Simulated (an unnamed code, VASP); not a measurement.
## CaO (Lime) in two plane-wave programs

Wanted: the spread between two codes on one cell, functional and k mesh.

Main program and level: unnamed code; plane waves, with VASP 6.6.1 beside it; single point at PBE.

### Step 1. Set-up

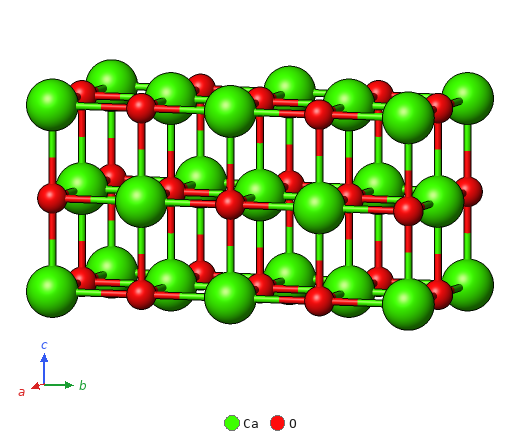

The starting structure, seen slightly off an axis (calcium green, oxygen red). 1×2×1 cells are drawn. This picture shows the conventional cell, with its axes. Some periodic images of atoms are drawn too.

### Step 2. The unnamed code: single point, PBE

The unnamed code runs on its default PAW (the set named soft_2) files.

With cell and atoms fixed, the geometry can't cause a difference; cores, projectors, grids and the points listed under the comparison can.

Contents of input.yaml:

```yaml
crystal:
  lattice:
    - [0.0, 2.4065, 2.4065]
    - [2.4065, 0.0, 2.4065]
    - [2.4065, 2.4065, 0.0]
  atoms:
    - { symbol: Ca, position: [0.0, 0.0, 0.0] }
    - { symbol: O, position: [0.5, 0.5, 0.5] }
hamiltonian:
  xc: pbe
  pseudopotentials: { kind: paw }
kpoints:
  mp_grid: { grid: [7, 7, 7] }
scf:
  occupations: { method: gaussian, width: 0.01 }
  n_extra_bands: 4
output:
  forces: true
  stress: true
  eigenvalues: true
  write_density: true
  write_potential: true
  elf: true
  volumetric_format: npy
```

Run with:

```
dft run input.yaml --threads 2 --pin off --max-ram 4608MiB --backend cpu --events-out ev --progress --plain --runs-dir out
```

Numbers of over 12 decimals in the logs are rounded to 6 here.

Log:

```text
scf.n_extra_bands = 4 over 8 filled bands (N_el = 16.0): the run solves 12 bands
Engine: dft, aarch64-unknown-linux-gnu
Pseudopotentials: kind: paw
Pseudopotential: Ca, paw, valence charge 10, recommended cutoff 420 eV (normal), Ca.paw
Pseudopotential: O, paw, valence charge 6, recommended cutoff 420 eV (normal), O.paw
Functional definition: PBE
  parameter kappa = 0.804
  parameter beta = 0.066725
  exchange = pbe_x(kappa = kappa, mu = beta*pi^2/3)
  correlation = pbe_c(beta = beta)
Crystal: 2 atoms, lattice volume = 27.873 Å³
Basis set: ecut = 420 eV, 537 PW (Γ), exchange–correlation on 48×48×48 points (8 copies of the dense FFT grid, shifted against one another)
Bands: 12, of which v1, the nominal top of the filled ones, is band 8 counted from 1 (7 counted from 0)
Symmetry: 48 space group operations
Space group: Fm-3m (ITA 225), of the structure as read, at distance tolerance 3.0e-5 Å
k-points: 20 of 343
Non-local potential: Ca, projectors of the file, l = 0: 3, l = 1: 2, l = 2: 2
Non-local potential: O, projectors of the file, l = 0: 2, l = 1: 2, l = 2: 1
PAW form: soft (Blöchl's): semilocal exchange-correlation on the pseudo side does not see the compensation charge
PAW one-centre angular grid: Ca, 110 points (default); XC on 64 Gauss nodes
PAW one-centre angular grid: O, 110 points (default); XC on 64 Gauss nodes
Initial density: superposition of atomic densities (neutral atoms: chi_scale 0, normalization atom), corrected by the library's trained network
Initial wavefunctions: pseudopotential atomic-orbital guess
Functional: x = pbe(κ = 0.804, μ = 0.219515), c = pbe(β = 0.066725)
SCF iter   1: F=—  HF=-2387.721493 eV  |F-HF|=—  |Δ(HF+E_count)|=         —  Δρ=1.26e-3  dr2=3.68e-4  ethr=1.77e-3  ⟨swp⟩=7.1  Hψ=1677  notcnv=0
preconditioner: auto → none  [insulator: Δε(μ)=3.747 eV  Ē_g=18.097 eV  σ=0.010 eV  W_gap=1.00  n_scr=8 (ndim 8)  ℏωp=26.3 eV  f_vac=0.000  D(μ)=0.00/eV (n_scr^D=0)  ε∞_Penn≈3.1]
SCF iter   2: F=—  HF=-2387.721762 eV  |F-HF|=—  |Δ(HF+E_count)|=   2.68e-4  Δρ=2.32e-3  dr2=1.43e-3  ethr=2.30e-6  ⟨swp⟩=2.0  Hψ=635  notcnv=0
SCF iter   3: F=—  HF=-2387.721492 eV  |F-HF|=—  |Δ(HF+E_count)|=   2.69e-4  Δρ=8.07e-4  dr2=1.85e-4  ethr=2.30e-6  ⟨swp⟩=2.0  Hψ=380  notcnv=0
SCF iter   4: F=—  HF=-2387.721491 eV  |F-HF|=—  |Δ(HF+E_count)|=   8.13e-7  Δρ=6.37e-5  dr2=7.95e-7  ethr=1.16e-6  ⟨swp⟩=2.0  Hψ=322  notcnv=0
SCF iter   5: F=—  HF=-2387.721517 eV  |F-HF|=—  |Δ(HF+E_count)|=   2.52e-5  Δρ=1.10e-4  dr2=3.55e-6  ethr=4.97e-9  ⟨swp⟩=2.0  Hψ=380  notcnv=0
SCF iter   6: F=—  HF=-2387.721516 eV  |F-HF|=—  |Δ(HF+E_count)|=   7.27e-7  Δρ=3.34e-5  dr2=3.23e-7  ethr=4.97e-9  ⟨swp⟩=2.0  Hψ=312  notcnv=0
SCF iter   7: F=-2387.721516 eV  HF=-2387.721516 eV  |F-HF|=3.38e-8  |Δ(HF+E_count)|=   6.51e-8  Δρ=1.18e-5  dr2=3.98e-8  ethr=6.25e-10  ⟨swp⟩=7.0  Hψ=1134  notcnv=0
SCF 1 converged in 7 iterations: F = -2387.721516 eV  dr2 = 3.98e-8
  greatest PAW one-centre occupation: 0.995 electrons in one spin orbital (limit 2), on the Ca atom at site 0 (counted from 0), in its partial waves of l = 0
SCF converged after 7 iterations
Free energy (F): -2387.721516 eV
Harris-Foulkes:  -2387.721516 eV  (|F-HF|=3.38e-8)
Internal energy: -2387.721516 eV  (E = F + TS)
E sigma→0 (E₀):  -2387.721516 eV
Fermi energy:    9.523072 eV
--- Per-component energies (eV) ---
  E_band       = -101.741945
  E_kinetic    = 456.081408
  E_local      = -893.743921  (includes V_loc(G=0)·N_el)
  E_nonlocal   = 111.481446
  E_hartree    = 296.409340
  E_xc         = -213.279273
  E_vxc        = -268.334641  (∫ρ·V_xc dr)
  E_paw        = -1016.293048  (= ΣΔE_a)
  E_vpaw       = -100.043795  (= ΣTr[D̂ρ^β])
  E_aug_tail   = 0.002430  (compensation charges beyond the density's cutoff)
  E_ewald      = -1128.379897
  E_smearing   = -0.000000  (= −TS)
  E_closure    = -0.000000  (closes the sum)
  Σ components = -2387.721516   (vs F -2387.721516, Δ=0.00e0)
--- Forces (eV/Å), atoms counted from 1 ---
  atom   1  Ca    -0.00000000     0.00000000     0.00000000
  atom   2  O      0.00000000    -0.00000000     0.00000000
  max |Σ_I F_I| component: 1.95e-29 eV/Å
--- Stress (GPa, compression-positive) ---
        1.197313       0.000000       0.000000
        0.000000       1.197313       0.000000
        0.000000      -0.000000       1.197313
  P = ⅓ Tr σ = 1.1973 GPa (11.973 kbar)
--- Band table (eV; the first three rows and the last of 20) ---
  k-point 0: bands = [... 4 lower, -7.8597, 7.6487, 7.6487, 7.6487, 12.3461, 13.8763, 13.8763, 13.8763]
  k-point 1: bands = [... 4 lower, -7.5878, 6.9848, 7.3858, 7.3858, 13.2042, 13.8360, 14.2143, 14.2143]
  k-point 2: bands = [... 4 lower, -7.0836, 5.8623, 6.8718, 6.8718, 14.0029, 14.8842, 15.0594, 15.0594]
  k-point 19: bands = [... 4 lower, -7.2102, 6.2256, 6.5294, 6.7041, 13.5408, 14.5679, 16.1135, 16.9521]
```

The job ended after 1.9 s (2 threads of Arm Neoverse N1, shared host; peak memory 0.25 GiB; 1.4 s of CPU time).

Reading the cycles: dr2 is the Hartree energy of the density residual (eV), the measure of convergence; HF is the Harris–Foulkes estimate of the energy, which meets the free energy F at convergence.

The run ends at a pressure of 1.20 GPa.

### Step 3. VASP: single point, PBE

The same cell, functional, mesh and smearing now go to VASP, with its own data sets and cutoff.

Lines of VASP's logs that name or quote its potential files are left out.

Contents of INCAR:

```
SYSTEM = CaO
PREC = Accurate
ENCUT = 520
EDIFF = 1E-07
NELM = 100
ISMEAR = 0
SIGMA = 0.01
LREAL = .FALSE.
ALGO = Normal
GGA = PE
NBANDS = 14
LORBIT = 11
LWAVE = .FALSE.
LCHARG = .FALSE.
KPAR = 2
```

Contents of POSCAR:

```
CaO
1.0
    0.0000000000      2.4065000000      2.4065000000
    2.4065000000      0.0000000000      2.4065000000
    2.4065000000      2.4065000000      0.0000000000
Ca O
1 1
Direct
    0.0000000000      0.0000000000      0.0000000000
    0.5000000000      0.5000000000      0.5000000000
```

Contents of KPOINTS:

```
Automatic mesh
0
Gamma
7 7 7
0 0 0
```

The projector-augmented-wave data sets are Ca_sv and O (PBE family, release 64).

Run with:

```
mpirun -np 2 vasp_std
```

Log:

```text
[banner, memory and clock lines left out]
running    2 mpi-ranks, on    1 nodes
 distrk:  each k-point on    1 cores,    2 groups
 distr:  one band on    1 cores,    1 groups

 POSCAR found type information on POSCAR CaO
 POSCAR found :  2 types and       2 ions
 LDA part: xc-table for (Slater+PW92), standard interpolation
 POSCAR, INCAR and KPOINTS ok, starting setup
 FFT: planning ... GRIDC
 FFT: planning ... GRID_SOFT
 FFT: planning ... GRID
 WAVECAR not read
 entering main loop
       N       E                     dE             d eps       ncg     rms          rms(c)
DAV:   1     0.128221648603E+03    0.12822E+03   -0.83571E+03   560   0.117E+03
DAV:   2    -0.880444442294E+01   -0.13703E+03   -0.12841E+03   730   0.305E+02
DAV:   3    -0.143382543672E+02   -0.55338E+01   -0.55019E+01   598   0.642E+01
DAV:   4    -0.145131637504E+02   -0.17491E+00   -0.17472E+00   880   0.943E+00
DAV:   5    -0.145141993992E+02   -0.10356E-02   -0.10356E-02   598   0.847E-01    0.857E+00
DAV:   6    -0.128636819154E+02    0.16505E+01   -0.58563E+00   584   0.236E+01    0.363E+00
DAV:   7    -0.128047780815E+02    0.58904E-01   -0.54498E-01   684   0.734E+00    0.178E+00
DAV:   8    -0.128026106084E+02    0.21675E-02   -0.74302E-02   640   0.295E+00    0.337E-01
DAV:   9    -0.128019326873E+02    0.67792E-03   -0.80036E-03   712   0.658E-01    0.121E-01
DAV:  10    -0.128027030822E+02   -0.77039E-03   -0.11598E-03   592   0.366E-01    0.641E-02
DAV:  11    -0.128026438659E+02    0.59216E-04   -0.13489E-04   786   0.134E-01    0.694E-03
DAV:  12    -0.128026446440E+02   -0.77819E-06   -0.13710E-05   582   0.332E-02    0.577E-03
DAV:  13    -0.128026441073E+02    0.53673E-06   -0.18590E-06   776   0.126E-02    0.634E-04
DAV:  14    -0.128026441427E+02   -0.35392E-07   -0.76872E-08   398   0.305E-03
   1 F= -.12802644E+02 E0= -.12802644E+02  d E =-.652772E-62
```

Parts of OUTCAR (step 3):

```text
ion  position               nearest neighbor table
   1  0.000  0.000  0.000-   2 2.41   2 2.41   2 2.41   2 2.41   2 2.41   2 2.41
   2  0.500  0.500  0.500-   1 2.41   1 2.41   1 2.41   1 2.41   1 2.41   1 2.41

  LATTYP: Found a face centered cubic cell.
 ALAT       =     4.8130000000

 Subroutine GETGRP returns: Found 48 space group operations
 (whereof 48 operations were pure point group operations)

The static configuration has the point symmetry O_h .

 Found     20 irreducible k-points:

   k-points           NKPTS =     20   k-points in BZ     NKDIM =     20   number of bands    NBANDS=     14

   dimension x,y,z NGX =    28 NGY =   28 NGZ =   28
   dimension x,y,z NGXF=    56 NGYF=   56 NGZF=   56

   ENCUT  =  520.0 eV  38.22 Ry    6.18 a.u.   6.33  6.33  6.33*2*pi/ulx,y,z

   NELECT =      16.0000    total number of electrons

 k-points in reciprocal lattice and weights: Automatic mesh
   0.00000000  0.00000000  0.00000000       0.003
   0.14285714  0.00000000  0.00000000       0.023
   0.28571429  0.00000000  0.00000000       0.023
   0.42857143  0.00000000  0.00000000       0.023
   0.14285714  0.14285714  0.00000000       0.017
   0.28571429  0.14285714  0.00000000       0.070
   0.42857143  0.14285714  0.00000000       0.070
  -0.42857143  0.14285714  0.00000000       0.070
  -0.28571429  0.14285714  0.00000000       0.070
[...]
-0.42857143  0.42857143  0.14285714       0.070
  -0.28571429  0.42857143  0.14285714       0.070

 average (electrostatic) potential at core
       1 -44.0284       2 -70.2291

 E-fermi :   2.4417

 k-point     1 :       0.0000    0.0000    0.0000
  band No.  band energies     occupation
    ...
      4     -16.0940      2.00000
      5     -13.1982      2.00000
      6       2.3263      2.00000
      7       2.3263      2.00000
      8       2.3263      2.00000
      9       7.0060      0.00000
     10       8.5411      0.00000
     11       8.5411      0.00000
     12       8.5411      0.00000
     13      10.0395      0.00000
    ...

 k-point     2 :       0.1429    0.0000    0.0000
  band No.  band energies     occupation
    ...
      4     -16.1041      2.00000
      5     -12.9229      2.00000
      6       1.6585      2.00000
      7       2.0604      2.00000
      8       2.0604      2.00000
      9       7.8656      0.00000
     10       8.5031      0.00000
     11       8.8811      0.00000
     12       8.8811      0.00000
     13      10.5078      0.00000
    ...

 k-point     3 :       0.2857    0.0000    0.0000
  band No.  band energies     occupation
    ...
      4     -16.1268      2.00000
      5     -12.4136      2.00000
      6       0.5301      2.00000
      7       1.5417      2.00000
      8       1.5417      2.00000
      9       8.6730      0.00000
     10       9.5475      0.00000
     11       9.7303      0.00000
     12       9.7303      0.00000
     13      11.5684      0.00000
    ...

  Total        0.3109794      0.3109794      0.3109794      0.0000000      0.0000000      0.0000000
  in kB       17.8753545     17.8753545     17.8753545      0.0000000      0.0000000      0.0000000
  external PRESSURE =      17.8753545 kB  Pullay stress =       0.0000000 kB

  energy-cutoff  :      520.00
  volume of cell :       27.87
      direct lattice vectors                 reciprocal lattice vectors
     0.000000000  2.406500000  2.406500000    -0.207770621  0.207770621  0.207770621
     2.406500000  0.000000000  2.406500000     0.207770621 -0.207770621  0.207770621
     2.406500000  2.406500000  0.000000000     0.207770621  0.207770621 -0.207770621

 POSITION                                       TOTAL-FORCE (eV/Angst)
 -----------------------------------------------------------------------------------
      0.00000      0.00000      0.00000         0.000000      0.000000      0.000000
      2.40650      2.40650      2.40650         0.000000     -0.000000     -0.000000
 -----------------------------------------------------------------------------------
    total drift:                                0.000000      0.000000      0.000000

  FREE ENERGIE OF THE ION-ELECTRON SYSTEM (eV)
  ---------------------------------------------------
  free  energy   TOTEN  =       -12.8026441427 eV

  energy  without entropy=      -12.8026441427  energy(sigma->0) =      -12.80264414

 total charge
# of ion       s       p       d       tot
------------------------------------------
    1        2.041   5.881   0.299   8.220
    2        1.550   3.451   0.000   5.001
--------------------------------------------------
tot          3.590   9.332   0.299  13.221

[... 3 further parts left out ...]
```

The run ends at a pressure of 1.79 GPa.

### Step 4. Differences

Known differences besides the PAW data sets themselves: the cutoff is 420 eV in the unnamed code and 520 eV in VASP; VASP leaves aspherical gradient terms in its spheres out (LASPH is not set), the unnamed code keeps them. Total energies have different zeros and are not compared.

Both answers:

```
              quantity  unnamed  VASP  difference
        pressure (GPa)    1.20   1.79       -0.59
gap on the k mesh (eV)   3.749  3.729      +0.019
```

The unnamed code's pressure holds a Pulay correction of 0.42 GPa; VASP's holds none.

### Step 5. Outcome

```json
{"difference in gap on the k mesh (single point, PBE)": "0.019 eV", "difference in pressure (single point, PBE)": "-0.59 GPa"}
```

**Reading.** The difference in pressure is -0.59 GPa (single point, PBE), within the 1 GPa picked in this series as the mark of a large difference. Differences of this kind measure data sets and numerical settings, not the functional's error against experiment.

[Lines on the potential files, build, host, timing and source positions are cut from VASP's logs without a mark.]

[Logs are printed without paths, hosts, clocks, repeated set-up lines and the standing remarks that a program may print on its own settings, such as how far it seeks lower states.]

[Hosts, paths, dates, database ids (printed as entryN), source tags and the programs' standing remarks are cut or masked in the printed files.]
